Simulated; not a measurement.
## Single-point calculation, with input and output: NaSiH3Te

NaSiH3Te, computed with RKS wB97M-V/def2-TZVPP.

The geometry comes from this level: PBE0-D4/def2-TZVP.

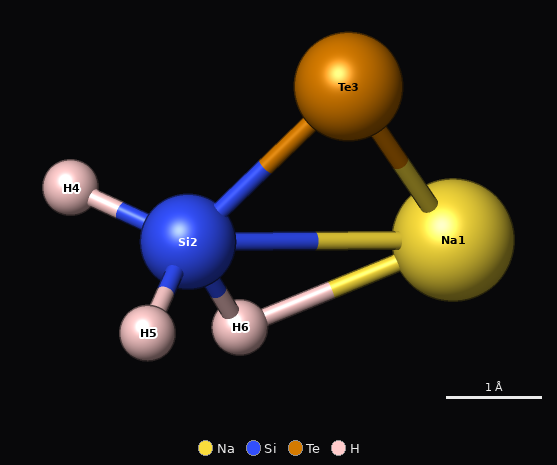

Fig. 1: The structure (ball-and-stick view, seen at a tilt; atoms are numbered from 1 in the order of the input). Sticks mark near contacts.

The input
```yaml
crystal:
  periodic: [false, false, false]
  atoms:
    - {symbol: Na, position_ang: [-1.655671, 0.966786, 2.161305]}
    - {symbol: Si, position_ang: [-0.588876, -0.454642, -0.378508]}
    - {symbol: Te, position_ang: [0.951870, 0.195438, 1.409526]}
    - {symbol: H, position_ang: [-0.692204, -1.918702, -0.634730]}
    - {symbol: H, position_ang: [-0.363807, 0.211213, -1.692188]}
    - {symbol: H, position_ang: [-2.015604, -0.058281, -0.023048]}
basis:
  gaussian: {orbitals: def2-TZVPP}
hamiltonian: {xc: {name: wB97M-V}}
```

Hardware: 2 threads of Arm Neoverse V2, 95 GiB of memory available, shared host.

Launched with:
```bash
dft run in.yaml --threads 2 --pin off --events-out ev --progress --plain --max-ram 4352MiB
```

Output
```
Functional definition: wB97M-V
  name "wB97M-V"
  cite "Mardirossian & Head-Gordon, J. Chem. Phys. 144, 214110 (2016) doi:10.1063/1.4952647"
  cite "Becke, J. Chem. Phys. 107, 8554 (1997) doi:10.1063/1.475007"
  cite "Vydrov & Van Voorhis, J. Chem. Phys. 133, 244103 (2010) doi:10.1063/1.3521275"
  # Of w^i u^j: cxij and so on, Table III.
  parameter omega = 0.3/bohr
  parameter cx = 0.15
  parameter cx01 = 1.007
  parameter cx10 = 0.259
  parameter css00 = 0.443
  parameter css04 = -1.437
  parameter css10 = -4.535
  parameter css20 = -3.390
  parameter css43 = 4.278
  parameter cos00 = 1.000
  parameter cos10 = 1.358
  parameter cos20 = 2.924
  parameter cos21 = -8.812
  parameter cos60 = -1.390
  parameter cos61 = 9.142
  parameter b = 6.0
  parameter c = 0.01
  gx(w, u) = 1 - cx + cx01*u + cx10*w
  gss(w, u) = css00 + css04*u^4 + css10*w + css20*w^2 + css43*w^4*u^3
  gos(w, u) = cos00 + cos10*w + (cos20 + cos21*u)*w^2 + (cos60 + cos61*u)*w^6
  exchange = spin_sum(e_x_unif_sr(omega)*gx(b97_w, b97_u_x)) + cx*exact_x_sr(omega) + exact_x_lr(omega)
  correlation = spin_sum(e_c_pw_mod_same_spin*gss(b97_w, b97_u_same))
      + integral(e_c_pw_mod_opposite_spin*gos(b97_w_opposite, b97_u_opposite)) + vv10(b, c)
1156 factors; their error is unknown
321 factors; integrals over basis functions are off by at most 2.0e-5 eV
mean field evaluation 1: about -19635.3972 eV, gradient 1.3e1 eV
mean field evaluation 2: about -19635.8681 eV, gradient 8.7e0 eV
mean field evaluation 4: about -19636.0222 eV, gradient 5.0e-1 eV
mean field evaluation 8: about -19636.0787 eV, gradient 3.1e-1 eV
mean field evaluation 16: about -19636.0788 eV, gradient 8.8e-5 eV
mean field -19636.07882322 eV, -721.6125869410 hartree, gradient 8.8e-5 eV, S^2 0.000000; 0 other end points of the search recorded, 0 dependent functions left out
reference -19636.07890045 eV, -721.6125897793 hartree; 26, 26 occupied and 140, 140 virtual orbitals, 1156 factors
Total energy: -19636.07890045 eV, -721.6125897793 hartree
```

Summary

```tsv
quantity	value
outcome	converged
total energy	−19636.0789 eV
SCF solution under orbital rotations	stable
wall time	11 s (CPU time 21 s)
peak memory	0.41 GiB
```
